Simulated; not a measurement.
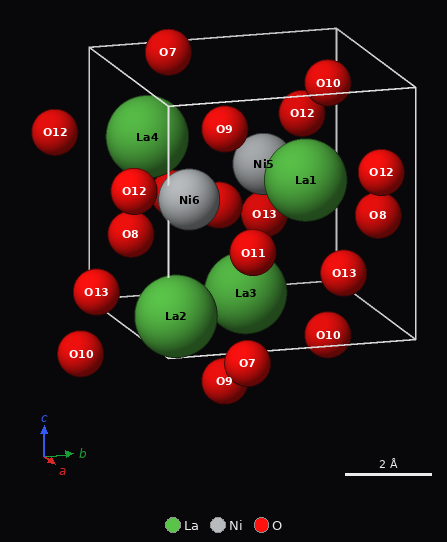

Fig. 1: The structure as given in the input (spheres-only view of the cell of the calculation, seen slightly off an axis; bonded neighbours outside the cell are drawn too; atoms are numbered from 1 in the order of the input). An atom can appear more than once, as a periodic image.

## Molecular dynamics, with input and output: La₂NiO₄ (part 1 of 7)

La₂NiO₄ (disordered cell, 14 atoms in the cell), computed with DFT PBEsol, scalar-relativistic, plane waves, PAW, spin-polarised.

The structure derives from an entry of the Crystallography Open Database. It belongs to a series of runs on one base structure; here: quench, thermostat set-point from 2805 to 300 K. Figures and captions count atoms from 1; the log counts them from 0 in places.

### The input
```yaml
crystal:
  lattice:
    - [6.0398173056, 0.0, 0.0]
    - [0.0, 6.0398173056, 0.0]
    - [0.0, 0.0, 6.0398173056]
  atoms:
    - { symbol: La, position: [0.8552601373, 0.6013794997, 0.6285064506] }
    - { symbol: La, position: [0.9914748268, 0.0332894109, 0.1628398622] }
    - { symbol: La, position: [0.5881145255, 0.4441087229, 0.1314286622] }
    - { symbol: La, position: [0.4537387588, 0.0898726191, 0.7446907034] }
    - { symbol: Ni, position: [0.3154846786, 0.6036044523, 0.5661287749], spin: 0.42 }
    - { symbol: Ni, position: [0.9728176352, 0.0923552632, 0.6170503157], spin: 0.42 }
    - { symbol: O, position: [0.2781158158, 0.2310494177, 0.027975829] }
    - { symbol: O, position: [0.6765449581, 0.9524143283, 0.4204412331] }
    - { symbol: O, position: [0.8513870803, 0.2758927539, 0.8543753581] }
    - { symbol: O, position: [0.7102257913, 0.7377768383, 0.9702040078] }
    - { symbol: O, position: [0.0171014421, 0.3365971027, 0.3990231051] }
    - { symbol: O, position: [0.2107875142, 0.7933513894, 0.727628613] }
    - { symbol: O, position: [0.0791590104, 0.6832212822, 0.3057868636] }
    - { symbol: O, position: [0.4958187988, 0.3668564643, 0.462331195] }
basis:
  ecutwfc: 420
kpoints:
  mp_grid: { grid: [1, 1, 1] }
hamiltonian:
  xc: pbesol
scf:
  occupations: { method: gaussian, width: 0.1 }
  lower_state_search: "off"
  convergence: { dr2_threshold: 1.0e-06 }
output:
  forces: true
  stress: true
  eigenvalues: true
  populations: true
magnetization:
  spin_polarized: true
md:
  timestep: 2.0
  n_steps: 240
  ensemble: nvt_langevin
  friction: 0.04
  temperature: 2805
  initial_velocities: maxwell_boltzmann
  seed: 891465
  temperature_schedule: [{ n_steps: 240, end_temperature: 300 }]
```

Run as:
```bash
dft run input.yaml --threads 8 --pin off --max-ram 14336MiB --backend cpu --events-out ev --progress --plain --runs-dir out
```

### The program's output
```
Warning: md: disabling space-group detection — thermal motion breaks the input geometry's symmetry, so no spatial operation reduces the k-mesh or symmetrises the density; time reversal is kept, so that k and −k are solved as one point where they differ and the mesh holds both, and exact exchange and, on two spinor components, a DFT+U term hold to it where the run has them: on two components no moment then forms, and a state that bears one, which a typed moment (crystal.atoms[].spin; refused beside efield: under a hybrid functional) reaches, can lie lower, under hf by electronvolts; crystal.symmetry.detect: false (a key that needs symmetry detection or time reversal refuses this as the deck is read) with time_reversal: false beside it drops time reversal too
Warning: scf.convergence.dr2_threshold = 1e-6 eV is looser than this run's default, which is 1e-7 eV or tighter. The error in the forces grows as the threshold's square root, so leave the key out unless less accurate forces are enough
Warning: output.stress: scf.convergence.dr2_threshold = 1e-6 eV is looser than the 1.4e-9 eV advised for a printed stress (1e-10 eV for each atom of the cell: 14). What an SCF threshold leaves in a stress goes as its square root, and in the free energy as the threshold itself, and one threshold admits the most on a small cell: of the crystals measured, under no hybrid functional and no lock of the moments, on runs that ended without the residual-converged pass, on stresses that held no estimate of that error, the worst erred by over 100 MPa in a component at 1e-7 eV an atom and by under 5 at 1e-10. Set scf.convergence.dr2_threshold to 1.4e-9 eV or tighter. The threshold is an SCF's pass mark: one that does not reach it within its budget of iterations ends unconverged, or closes short of it on a stop that the run arms, and scf.convergence.dr2_threshold's page says what that costs each kind of run
La: projections on atomic orbitals take those of the free atom [Kr 4d10] 4f0 5s2 5p6 5d1 6s2, of charge +0.00 (hamiltonian.pseudopotentials.projection_atoms); the dataset's partial waves leave at most 1.9e-5 of an orbital's norm unspanned inside its sphere
Engine: dft, aarch64-unknown-linux-gnu
Pseudopotentials: kind: paw
Pseudopotential: La, paw, valence charge 11, recommended cutoff 420 eV (normal), La.paw
Pseudopotential: Ni, paw, valence charge 18, recommended cutoff 420 eV (normal), Ni.paw
Pseudopotential: O, paw, valence charge 6, recommended cutoff 420 eV (normal), O.paw
Functional definition: PBEsol
  exchange = pbesol_x
  correlation = pbesol_c
Crystal: 14 atoms, lattice volume = 220.329 Å³
Basis set: ecut = 420 eV, 4337 PW (Γ), exchange–correlation on 90×90×90 points (8 copies of the dense FFT grid, shifted against one another)
Bands: 79, of which v1, the nominal top of the filled ones, is band 64 counted from 1 (63 counted from 0)
Symmetry: 1 space group operations
k-points: 1
Non-local potential: La, projectors of the file, l = 0: 3, l = 1: 2, l = 2: 2, l = 3: 3
Non-local potential: Ni, projectors of the file, l = 0: 3, l = 1: 2, l = 2: 3, l = 3: 1
Non-local potential: O, projectors of the file, l = 0: 2, l = 1: 2, l = 2: 1
PAW form: soft (Blöchl's): semilocal exchange-correlation on the pseudo side does not see the compensation charge
PAW frozen core: La, regenerated for the run's functional, and the local potential with it (the file was generated under x = pbe(κ = 0.804, μ = 0.2195149727645171), c = pbe(β = 0.06672455060314922))
PAW frozen core: Ni, regenerated for the run's functional, and the local potential with it (the file was generated under x = pbe(κ = 0.804, μ = 0.2195149727645171), c = pbe(β = 0.06672455060314922))
PAW frozen core: O, regenerated for the run's functional, and the local potential with it (the file was generated under x = pbe(κ = 0.804, μ = 0.2195149727645171), c = pbe(β = 0.06672455060314922))
PAW one-centre angular grid: La, 590 points (default); XC on 64 Gauss nodes
PAW one-centre angular grid: Ni, 590 points (default); XC on 64 Gauss nodes
PAW one-centre angular grid: O, 110 points (default); XC on 64 Gauss nodes
Initial density: superposition of atomic densities (chi_scale 0.1, normalization cell, long waves kept (reshape's long-wave potential 0.06 eV rms))
Starting moments: Σ|m| = 0.84 μB on 2 of 14 sites
Initial wavefunctions: pseudopotential atomic-orbital guess
Functional: x = pbesol(κ = 0.804, μ = 0.12345679012345678), c = pbesol(β = 0.046)
SCF iter   1: F=—  HF=-40764.250087 eV  |F-HF|=—  |Δ(HF+E_count)|=         —  Δρ=1.22e-1 (↑9.80e-2 ↓1.22e-1)  dr2=1.19e2  dr2_m=5.49e-1  M=0.000 μB ∫|m|=0.156 μB  β_m=0.30  ethr=3.10e-3  ⟨swp⟩=7.0  Hψ=615  notcnv=0
preconditioner: auto → Resta (q_TF=auto, 2.492 Å⁻¹)  ε∞=7.7  [insulator: Δε(μ)=0.524 eV  Ē_g=9.823 eV  σ=0.100 eV  W_gap=1.00  n_scr=56 (ndim 8)  ℏωp=25.5 eV  f_vac=0.000  D(μ)=0.02/eV (n_scr^D=0)  ε∞_Penn≈7.7]
spin=Collinear: Resta preconditioning applied to the charge; magnetization (m = ρ↑ − ρ↓) channel mixes plain (no charge-response kernel on spin).
SCF iter   2: F=—  HF=-40756.492703 eV  |F-HF|=—  |Δ(HF+E_count)|=    7.76e0  Δρ=1.10e-1 (↑8.71e-2 ↓1.10e-1)  dr2=6.64e1  dr2_m=4.99e-1  M=1.287 μB ∫|m|=1.343 μB  β_m=1.00  ethr=3.10e-3  ⟨swp⟩=6.0  Hψ=435  notcnv=0  defer=20
preconditioner: auto → Kerker (q_TF=auto, 2.492 Å⁻¹)  [metal: Δε(μ)=0.043 eV  Ē_g=10.356 eV  σ=0.100 eV  W_gap=0.24  n_scr=56 (ndim 8)  ℏωp=25.5 eV  f_vac=0.000  D(μ)=14.16/eV (n_scr^D=146)]
spin=Collinear: Kerker preconditioning applied to the charge; magnetization (m = ρ↑ − ρ↓) channel mixes plain (no charge-response kernel on spin).
SCF iter   3: F=—  HF=-40751.265432 eV  |F-HF|=—  |Δ(HF+E_count)|=    5.23e0  Δρ=5.28e-2 (↑2.93e-2 ↓5.28e-2)  dr2=1.24e1  dr2_m=5.96e-1  M=0.828 μB ∫|m|=0.895 μB  β_m=0.30  ethr=3.10e-3  ⟨swp⟩=8.0  Hψ=419  notcnv=0  defer=18
SCF iter   4: F=—  HF=-40750.391113 eV  |F-HF|=—  |Δ(HF+E_count)|=   8.74e-1  Δρ=5.48e-2 (↑3.36e-2 ↓5.48e-2)  dr2=1.77e1  dr2_m=5.23e-1  M=1.856 μB ∫|m|=1.894 μB  β_m=0.30  ethr=3.10e-3  ⟨swp⟩=5.0  Hψ=272  notcnv=0  defer=18
SCF iter   5: F=—  HF=-40751.601438 eV  |F-HF|=—  |Δ(HF+E_count)|=    1.21e0  Δρ=1.15e-1 (↑5.32e-2 ↓1.15e-1)  dr2=5.81e1  dr2_m=2.23e0  M=1.416 μB ∫|m|=1.555 μB  β_m=0.30  ethr=3.10e-3  ⟨swp⟩=6.0  Hψ=235  notcnv=0  defer=18
SCF iter   6: F=—  HF=-40749.867087 eV  |F-HF|=—  |Δ(HF+E_count)|=    1.73e0  Δρ=3.12e-2 (↑1.90e-2 ↓3.12e-2)  dr2=6.54e0  dr2_m=1.70e-1  M=1.052 μB ∫|m|=1.171 μB  β_m=0.30  ethr=3.10e-3  ⟨swp⟩=3.0  Hψ=323  notcnv=0  defer=18
SCF iter   7: F=—  HF=-40749.985806 eV  |F-HF|=—  |Δ(HF+E_count)|=   1.19e-1  Δρ=7.34e-2 (↑2.21e-2 ↓7.34e-2)  dr2=1.60e1  dr2_m=2.24e0  M=2.643 μB ∫|m|=2.674 μB  β_m=1.00  ethr=3.10e-3  ⟨swp⟩=4.5  Hψ=245  notcnv=0  defer=18
SCF iter   8: F=—  HF=-40749.110128 eV  |F-HF|=—  |Δ(HF+E_count)|=   8.76e-1  Δρ=2.90e-2 (↑2.47e-2 ↓2.90e-2)  dr2=3.06e0  dr2_m=6.04e-1  M=3.465 μB ∫|m|=3.493 μB  β_m=0.30  ethr=3.10e-3  ⟨swp⟩=2.0  Hψ=300  notcnv=0  defer=18
SCF iter   9: F=—  HF=-40749.370915 eV  |F-HF|=—  |Δ(HF+E_count)|=   2.61e-1  Δρ=3.06e-2 (↑2.45e-2 ↓3.06e-2)  dr2=2.80e0  dr2_m=8.45e-1  M=2.080 μB ∫|m|=2.281 μB  β_m=0.30  ethr=2.39e-3  ⟨swp⟩=3.0  Hψ=203  notcnv=0  defer=18
SCF iter  10: F=—  HF=-40749.387014 eV  |F-HF|=—  |Δ(HF+E_count)|=   1.61e-2  Δρ=2.87e-2 (↑1.08e-2 ↓2.87e-2)  dr2=6.72e-1  dr2_m=7.21e-1  M=2.405 μB ∫|m|=2.514 μB  β_m=0.30  ethr=2.19e-3  ⟨swp⟩=3.0  Hψ=172  notcnv=0  defer=18
SCF iter  11: F=—  HF=-40749.449382 eV  |F-HF|=—  |Δ(HF+E_count)|=   6.24e-2  Δρ=1.03e-2 (↑1.03e-2 ↓7.19e-3)  dr2=2.29e-1  dr2_m=1.05e-1  M=2.681 μB ∫|m|=2.767 μB  β_m=0.30  ethr=5.25e-4  ⟨swp⟩=2.0  Hψ=146  notcnv=0  defer=18
SCF iter  12: F=—  HF=-40749.499265 eV  |F-HF|=—  |Δ(HF+E_count)|=   4.99e-2  Δρ=2.11e-2 (↑7.65e-3 ↓2.11e-2)  dr2=5.51e-1  dr2_m=3.89e-1  M=2.938 μB ∫|m|=3.012 μB  β_m=0.30  ethr=1.79e-4  ⟨swp⟩=2.0  Hψ=169  notcnv=0  defer=18
SCF iter  13: F=—  HF=-40749.532507 eV  |F-HF|=—  |Δ(HF+E_count)|=   3.32e-2  Δρ=1.27e-2 (↑8.95e-3 ↓1.27e-2)  dr2=1.69e-1  dr2_m=2.03e-1  M=3.246 μB ∫|m|=3.318 μB  β_m=0.30  ethr=1.79e-4  ⟨swp⟩=1.0  Hψ=140  notcnv=0  defer=18
SCF iter  14: F=—  HF=-40749.569638 eV  |F-HF|=—  |Δ(HF+E_count)|=   3.71e-2  Δρ=1.15e-2 (↑5.89e-3 ↓1.15e-2)  dr2=3.57e-1  dr2_m=5.46e-2  M=2.743 μB ∫|m|=2.869 μB  β_m=0.30  ethr=1.32e-4  ⟨swp⟩=2.0  Hψ=154  notcnv=0  defer=18
Mixer restart at iter 14: flushing history
spin-set hold released at iteration 14 (site moments contracting): the magnetisation degrees of freedom join the quasi-Newton model from the next iteration; the mixer history was flushed
SCF iter  15: F=—  HF=-40749.651327 eV  |F-HF|=—  |Δ(HF+E_count)|=   8.17e-2  Δρ=4.58e-2 (↑1.18e-2 ↓4.58e-2)  dr2=4.77e0  dr2_m=1.17e0  M=3.814 μB ∫|m|=3.890 μB  β_m=0.09  ethr=1.32e-4  ⟨swp⟩=3.0  Hψ=322  notcnv=0  defer=18  recentre
SCF iter  16: F=—  HF=-40749.568064 eV  |F-HF|=—  |Δ(HF+E_count)|=   8.33e-2  Δρ=1.14e-2 (↑5.37e-3 ↓1.14e-2)  dr2=4.09e-1  dr2_m=4.17e-2  M=2.961 μB ∫|m|=3.074 μB  β_m=0.09  ethr=1.32e-4  ⟨swp⟩=3.0  Hψ=282  notcnv=0  defer=18
SCF iter  17: F=—  HF=-40749.563197 eV  |F-HF|=—  |Δ(HF+E_count)|=   4.87e-3  Δρ=7.26e-3 (↑4.49e-3 ↓7.26e-3)  dr2=3.29e-2  dr2_m=5.96e-2  M=3.144 μB ∫|m|=3.244 μB  β_m=0.03  ethr=1.32e-4  ⟨swp⟩=1.5  Hψ=163  notcnv=0  defer=18
SCF iter  18: F=—  HF=-40749.565835 eV  |F-HF|=—  |Δ(HF+E_count)|=   2.64e-3  Δρ=5.89e-3 (↑4.74e-3 ↓5.89e-3)  dr2=1.12e-2  dr2_m=5.03e-2  M=3.210 μB ∫|m|=3.311 μB  β_m=0.09  ethr=2.57e-5  ⟨swp⟩=1.0  Hψ=140  notcnv=0  defer=18
SCF iter  19: F=—  HF=-40749.574601 eV  |F-HF|=—  |Δ(HF+E_count)|=   8.77e-3  Δρ=6.33e-3 (↑5.06e-3 ↓6.33e-3)  dr2=1.27e-2  dr2_m=6.10e-2  M=3.396 μB ∫|m|=3.499 μB  β_m=0.22  ethr=8.78e-6  ⟨swp⟩=1.5  Hψ=201  notcnv=0  defer=18
SCF iter  20: F=—  HF=-40749.597701 eV  |F-HF|=—  |Δ(HF+E_count)|=   2.31e-2  Δρ=6.05e-3 (↑4.73e-3 ↓6.05e-3)  dr2=7.30e-2  dr2_m=3.94e-2  M=3.684 μB ∫|m|=3.811 μB  β_m=0.30  ethr=8.78e-6  ⟨swp⟩=2.0  Hψ=271  notcnv=0  defer=18
SCF iter  21: F=—  HF=-40749.617727 eV  |F-HF|=—  |Δ(HF+E_count)|=   2.00e-2  Δρ=3.13e-3 (↑1.89e-3 ↓3.13e-3)  dr2=6.98e-3  dr2_m=1.14e-2  M=3.951 μB ∫|m|=4.117 μB  β_m=0.52  ethr=8.78e-6  ⟨swp⟩=2.0  Hψ=291  notcnv=0  defer=18
SCF iter  22: F=—  HF=-40749.624971 eV  |F-HF|=—  |Δ(HF+E_count)|=   7.24e-3  Δρ=6.35e-3 (↑2.11e-3 ↓6.35e-3)  dr2=7.00e-2  dr2_m=2.63e-2  M=3.995 μB ∫|m|=4.201 μB  β_m=0.76  ethr=5.45e-6  ⟨swp⟩=2.0  Hψ=270  notcnv=0  defer=18  recentre
SCF iter  23: F=—  HF=-40749.623657 eV  |F-HF|=—  |Δ(HF+E_count)|=   1.31e-3  Δρ=5.13e-3 (↑9.83e-4 ↓5.13e-3)  dr2=7.11e-2  dr2_m=1.19e-2  M=3.992 μB ∫|m|=4.182 μB  β_m=0.66  ethr=5.45e-6  ⟨swp⟩=2.0  Hψ=267  notcnv=0  defer=18
SCF iter  24: F=—  HF=-40749.622288 eV  |F-HF|=—  |Δ(HF+E_count)|=   1.37e-3  Δρ=1.83e-3 (↑1.10e-3 ↓1.83e-3)  dr2=7.92e-3  dr2_m=2.04e-3  M=3.998 μB ∫|m|=4.206 μB  β_m=0.54  ethr=5.45e-6  ⟨swp⟩=2.0  Hψ=258  notcnv=0  defer=18
SCF iter  25: F=—  HF=-40749.622109 eV  |F-HF|=—  |Δ(HF+E_count)|=   1.79e-4  Δρ=9.33e-4 (↑2.67e-4 ↓9.33e-4)  dr2=1.62e-3  dr2_m=5.40e-4  M=3.996 μB ∫|m|=4.196 μB  β_m=0.60  ethr=5.45e-6  ⟨swp⟩=1.5  Hψ=189  notcnv=0  defer=18
SCF iter  26: F=—  HF=-40749.622083 eV  |F-HF|=—  |Δ(HF+E_count)|=   2.54e-5  Δρ=7.09e-4 (↑1.17e-4 ↓7.09e-4)  dr2=9.74e-4  dr2_m=2.75e-4  M=3.996 μB ∫|m|=4.195 μB  β_m=0.80  ethr=1.27e-6  ⟨swp⟩=1.0  Hψ=140  notcnv=0  defer=18
SCF iter  27: F=—  HF=-40749.622185 eV  |F-HF|=—  |Δ(HF+E_count)|=   1.02e-4  Δρ=1.73e-3 (↑2.05e-4 ↓1.73e-3)  dr2=7.32e-3  dr2_m=1.37e-3  M=3.996 μB ∫|m|=4.198 μB  β_m=0.80  ethr=7.61e-7  ⟨swp⟩=1.5  Hψ=142  notcnv=0  defer=18
SCF iter  28: F=—  HF=-40749.622103 eV  |F-HF|=—  |Δ(HF+E_count)|=   8.24e-5  Δρ=6.46e-4 (↑2.83e-4 ↓6.46e-4)  dr2=9.86e-4  dr2_m=2.66e-4  M=3.996 μB ∫|m|=4.199 μB  β_m=0.58  ethr=7.61e-7  ⟨swp⟩=2.0  Hψ=153  notcnv=0  defer=18
SCF iter  29: F=—  HF=-40749.622082 eV  |F-HF|=—  |Δ(HF+E_count)|=   2.08e-5  Δρ=2.98e-4 (↑4.45e-5 ↓2.98e-4)  dr2=1.97e-4  dr2_m=4.67e-5  M=3.996 μB ∫|m|=4.197 μB  β_m=0.65  ethr=7.61e-7  ⟨swp⟩=1.0  Hψ=140  notcnv=0  defer=18
SCF iter  30: F=—  HF=-40749.622086 eV  |F-HF|=—  |Δ(HF+E_count)|=   4.43e-6  Δρ=3.03e-4 (↑3.34e-5 ↓3.03e-4)  dr2=2.33e-4  dr2_m=4.19e-5  M=3.996 μB ∫|m|=4.196 μB  β_m=0.56  ethr=1.54e-7  ⟨swp⟩=1.5  Hψ=141  notcnv=0  defer=18
SCF iter  31: F=—  HF=-40749.622083 eV  |F-HF|=—  |Δ(HF+E_count)|=   3.01e-6  Δρ=8.24e-5 (↑1.53e-5 ↓8.24e-5)  dr2=2.01e-5  dr2_m=2.97e-6  M=3.996 μB ∫|m|=4.196 μB  β_m=0.58  ethr=1.54e-7  ⟨swp⟩=1.0  Hψ=140  notcnv=0  defer=18
SCF iter  32: F=—  HF=-40749.622083 eV  |F-HF|=—  |Δ(HF+E_count)|=   1.95e-8  Δρ=2.40e-5 (↑8.65e-6 ↓2.40e-5)  dr2=2.61e-6  dr2_m=2.54e-7  M=3.996 μB ∫|m|=4.196 μB  β_m=0.79  ethr=1.57e-8  ⟨swp⟩=2.0  Hψ=143  notcnv=0  defer=18
SCF iter  33: F=—  HF=-40749.622084 eV  |F-HF|=—  |Δ(HF+E_count)|=   4.29e-7  Δρ=2.10e-5 (↑7.54e-6 ↓2.10e-5)  dr2=1.29e-6  dr2_m=1.79e-7  M=3.996 μB ∫|m|=4.196 μB  β_m=0.69  ethr=2.04e-9  ⟨swp⟩=2.0  Hψ=230  notcnv=0  defer=18
SCF iter  34: F=—  HF=-40749.622084 eV  |F-HF|=—  |Δ(HF+E_count)|=   4.84e-8  Δρ=3.90e-5 (↑6.10e-6 ↓3.90e-5)  dr2=3.56e-6  dr2_m=6.81e-7  M=3.996 μB ∫|m|=4.196 μB  β_m=0.55  ethr=7.81e-10  ⟨swp⟩=21.0  Hψ=1069  notcnv=0  recentre
SCF iter  35: F=-40749.622083 eV  HF=-40749.622084 eV  |F-HF|=5.74e-7  |Δ(HF+E_count)|=   6.59e-8  Δρ=1.46e-5 (↑4.08e-6 ↓1.46e-5)  dr2=6.86e-7  dr2_m=7.54e-8  M=3.996 μB ∫|m|=4.196 μB  ethr=7.81e-10  ⟨swp⟩=3.0  Hψ=537  notcnv=0
SCF 1 converged in 35 iterations: F = -40749.622083 eV  dr2 = 6.86e-7
  greatest PAW one-centre occupation: 1.002 electrons in one spin orbital (limit 2), on the Ni atom at site 5 (counted from 0), in its partial waves of l = 1
md step     0: t =     0.00 fs  T =  2604.6 K (target 2805.0 K)  F+E_penalty+E_count = -40749.62208332 eV  E_kin = 4.713466 eV  P_inst = 4.9438 GPa  (35 SCF iters)
Initial density: handed on by an earlier stage of this run
Starting moments: Σ|m| = 0.84 μB on 2 of 14 sites; this step starts from the density that it was given
Initial wavefunctions: those handed on with the density
iter 1 solved again at ethr=1.82e-3 eV; its pass at ethr=3.10e-3 eV (dr2=2.33e0 eV) is discarded
```

Cost: the PBEsol dynamics run behind this (14 atoms in its input) took 5.9 min of wall time on 8 threads of Arm Neoverse V2, with a peak memory of 0.56 GiB. The host was shared, and the program was a development build.
